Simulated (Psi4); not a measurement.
**r2SCAN/def2-TZVP run of S2O (Disulfur monoxide)**

Aim: the energy change on altering one bond length of S2O (Disulfur monoxide) at r2SCAN/def2-TZVP, from 2 runs. 

The calculation is run with Psi4 1.11.

**Measured values to compare with.**

From NIST CCCBDB, for the gas: dipole moment 1.47 D.

The runs below are set against these values where they give the same quantity.

## 1. The system as given

S2O has 3 atoms, charge 0, and is taken as a singlet. As SMILES, `O=S=S`. Geometry: relaxed at PBE0-D4/def2-TZVP.

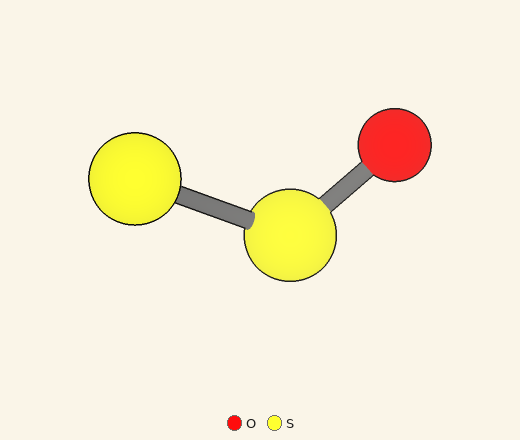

The structure, seen from a chosen angle (oxygen red, sulfur yellow).

## 2. Energy and forces at r2SCAN/def2-TZVP

os2.xyz

```xyz
3
OS2
O      0.451630     1.204020     0.493170
S      0.529120    -0.205510     0.148940
S     -0.980740    -0.998510    -0.642110
```

os2_ase.py

```python
import numpy as np
from ase.calculators.psi4 import Psi4
from ase.io import read

atoms = read('os2.xyz')
calc = Psi4(atoms=atoms, method='r2scan', basis='def2-TZVP', memory='1600MB', num_threads=1, charge=0, multiplicity=1, label='os2')
calc.psi4.set_options({'puream': True, 'e_convergence': 1e-09, 'd_convergence': 1e-08, 'scf_type': 'pk', 'dft_radial_points': 99, 'dft_spherical_points': 590})
atoms.calc = calc

forces = atoms.get_forces()
print(f'energy: {atoms.get_potential_energy():.6f} eV')
print('forces / eV A^-1')
print(np.round(forces, 5))
```

Run with:

```console
$ python os2_ase.py
```

os2.dat:

```text
[...]
  Running in c1 symmetry.
[...]
  Nuclear repulsion =  142.341724241183584
[...]
  Multiplicity = 1
[...]
  Nalpha       = 20
  Nbeta        = 20
[...]
    Number of basis functions: 105
[...]
   @RKS iter   1:  -871.37163629946099    1.64945e-01   7.38217e-03 ADIIS/DIIS
[...]
   @RKS iter  13:  -871.56302879314205   -4.54747e-12   3.18805e-09 DIIS
[...]
    Orbital Energies [Eh]
    ---------------------
    Doubly Occupied:
       1A    -88.682975     2A    -88.568015     3A    -19.000106
       4A     -7.982205     5A     -7.882147     6A     -5.926986
       7A     -5.925634     8A     -5.921071     9A     -5.825993
      10A     -5.825733    11A     -5.818817    12A     -1.056651
      13A     -0.787757    14A     -0.573163    15A     -0.436420
      16A     -0.432000    17A     -0.425728    18A     -0.300798
      19A     -0.283872    20A     -0.262057
[...]
  @RKS Final Energy:  -871.56302879314205
   => Energetics <=
    Nuclear Repulsion Energy =            142.3417242411835844
    One-Electron Energy =               -1485.8957288626306763
    Two-Electron Energy =                 531.9001474677652368
    DFT Exchange-Correlation Energy =     -59.9091716394601193
    Empirical Dispersion Energy =           0.0000000000000000
    VV10 Nonlocal Energy =                  0.0000000000000000
    Total Energy =                       -871.5630287931420526
[...]
 Multipole Moments:
 ------------------------------------------------------------------------------------
     Multipole            Electronic (a.u.)      Nuclear  (a.u.)        Total (a.u.)
 ------------------------------------------------------------------------------------
 L = 1.  Multiply by 2.5417464519 to convert [e a0] to [Debye]
 Dipole X            :          0.1584045           -0.0045502            0.1538544
 Dipole Y            :         -0.5010393           -0.0121305           -0.5131699
 Dipole Z            :         -0.0720394           -0.0049687           -0.0770081
 Magnitude           :                                                    0.5412437
[...]
  -Total Gradient:
     Atom            X                  Y                   Z
    ------   -----------------  -----------------  -----------------
       1        0.000291379702    -0.013282375326    -0.003412523863
       2       -0.006788817058     0.009895936179     0.000015296471
       3        0.006498518572     0.003891890626     0.003531768407
[...]
```

Standard output:

```text
energy: -23716.438021 eV
forces / eV A^-1
[[-0.01498  0.68301  0.17548]
 [ 0.3491  -0.50887 -0.00079]
 [-0.33417 -0.20013 -0.18161]]
```

Wall time 20 s (1 thread of Intel Xeon 6975P-C (Granite Rapids), shared host); peak memory 0.66 GiB.

## 3. The distorted shape: the energy at r2SCAN/def2-TZVP

input.json

```json
{
 "schema_name": "qcschema_input",
 "schema_version": 1,
 "molecule": {
  "schema_name": "qcschema_molecule",
  "schema_version": 2,
  "symbols": ["O", "S", "S"],
  "geometry": [0.78024335, 3.60702041, 1.25719133, 0.99989189, -0.38835762, 0.28145581, -1.85333, -1.88691043, -1.21341204],
  "molecular_charge": 0,
  "molecular_multiplicity": 1,
  "fix_symmetry": "c1"
 },
 "driver": "energy",
 "model": {
  "method": "r2scan",
  "basis": "def2-TZVP"
 },
 "keywords": {
  "puream": true,
  "e_convergence": 1e-09,
  "d_convergence": 1e-08,
  "scf_type": "pk",
  "dft_radial_points": 99,
  "dft_spherical_points": 590,
  "scf_properties": ["MAYER_INDICES", "QUADRUPOLE", "MULLIKEN_CHARGES"]
 }
}
```

Run with:

```console
$ psi4 --qcschema input.json -n 1 --memory 1600MB
```

stdout:

```text
[...]
  Running in c1 symmetry.
[...]
  Nuclear repulsion =  122.606837795481923
[...]
  Multiplicity = 1
[...]
  Nalpha       = 20
  Nbeta        = 20
[...]
    Number of basis functions: 105
[...]
   @RKS iter   1:  -870.73717562232139    1.93515e-01   1.08629e-02 DIIS/ADIIS
[...]
   @RKS iter  18:  -871.42118659258210   -2.27374e-12   9.60167e-09 DIIS
[...]
    Orbital Energies [Eh]
    ---------------------
    Doubly Occupied:
       1A    -88.681210     2A    -88.620104     3A    -18.987878
       4A     -7.982692     5A     -7.931391     6A     -5.926185
       7A     -5.925261     8A     -5.923360     9A     -5.875383
      10A     -5.874137    11A     -5.869345    12A     -0.859351
      13A     -0.821760    14A     -0.614063    15A     -0.414526
      16A     -0.384977    17A     -0.384246    18A     -0.275020
      19A     -0.263012    20A     -0.240872
[...]
  @RKS Final Energy:  -871.42118659258210
   => Energetics <=
    Nuclear Repulsion Energy =            122.6068377954819226
    One-Electron Energy =               -1446.4403625961074340
    Two-Electron Energy =                 512.0421020031101307
    DFT Exchange-Correlation Energy =     -59.6297637950666797
    Empirical Dispersion Energy =           0.0000000000000000
    VV10 Nonlocal Energy =                  0.0000000000000000
    Total Energy =                       -871.4211865925821030
[...]
 Multipole Moments:
 ------------------------------------------------------------------------------------
     Multipole            Electronic (a.u.)      Nuclear  (a.u.)        Total (a.u.)
 ------------------------------------------------------------------------------------
 L = 1.  Multiply by 2.5417464519 to convert [e a0] to [Debye]
 Dipole X            :         -0.3191018           -0.0062024           -0.3253042
 Dipole Y            :         -1.4483669           -0.0173736           -1.4657405
 Dipole Z            :         -0.0000000            0.0000000           -0.0000000
 Magnitude           :                                                    1.5014053
 L = 2.  Multiply by 1.3450342976 to convert [e a0^2] to [Debye ang]
 Quadrupole XX       :       -123.2404330          101.3908588          -21.8495742
 Quadrupole XY       :        -95.0192168           94.1080718           -0.9111450
[...]
  Mulliken Charges: (a.u.)
   Center  Symbol    Alpha    Beta     Spin     Total
       1     O     4.18168  4.18168  0.00000 -0.36336
       2     S     7.84333  7.84333  0.00000  0.31334
       3     S     7.97499  7.97499  0.00000  0.05003
   Total alpha = 20.00000, Total beta = 20.00000, Total charge =  0.00000
  Mayer Bond Indices:
[...]
```

The result, in JSON:

```text
{
 "driver": "energy",
 "model": {
  "method": "r2scan",
  "basis": "def2-TZVP"
 },
 "success": true,
 "return_result": -871.4211865925821,
 "properties": {
  "calcinfo_nbasis": 105,
  "calcinfo_nmo": 105,
  "calcinfo_nalpha": 20,
  "calcinfo_nbeta": 20,
  "calcinfo_natom": 3,
  "nuclear_repulsion_energy": 122.60683779548192,
  "return_energy": -871.4211865925821,
  "scf_one_electron_energy": -1446.4403625961074,
  "scf_two_electron_energy": 512.0421020031101,
  "scf_xc_energy": -59.62976379506668,
  "scf_dipole_moment": [-0.32530424775174893, -1.4657404829088376, -1.2195470782823662e-14],
  "scf_total_energy": -871.4211865925821,
  "scf_iterations": 18
 }
}
```

It took 17 s on 1 thread of Intel Xeon 6975P-C (Granite Rapids), shared host; peak memory 0.64 GiB.

## 4. Summary of results

At r2SCAN/def2-TZVP:

| quantity | value |
| --- | --- |
| first shape: total energy | -871.56303 Eh |
| first shape: dipole moment | 1.38 D |
| first shape: HOMO energy | -7.13 eV |
| first shape: LUMO energy | -4.70 eV |
| first shape: HOMO–LUMO gap | 2.43 eV |
| first shape: largest force on an atom | 0.705 eV/Å |
| distorted shape: total energy | -871.42119 Eh |
| distorted shape: dipole moment | 3.82 D |
| distorted shape: HOMO energy | -6.55 eV |
| distorted shape: LUMO energy | -6.04 eV |
| distorted shape: HOMO–LUMO gap | 0.51 eV |
| energy change with the O1–S2 bond stretched from 1.453 to 2.180 Å | 3.860 eV |

In words: With the O1–S2 bond stretched from 1.453 to 2.180 Å the energy rises by 3.86 eV (372 kJ/mol). The first shape isn't relaxed at this level, so the change isn't measured from a minimum. A restricted reference can't describe the breaking bond well at this length. The largest force (first shape) is 0.71 eV/Å: the shape isn't a stationary point for this species at this level. Experiment gives 1.47 D for the dipole moment (NIST CCCBDB), so the computed value is 0.09 D (6 %) too low. Mulliken charges (distorted shape) run from -0.36 on O1 to +0.31 on S2.
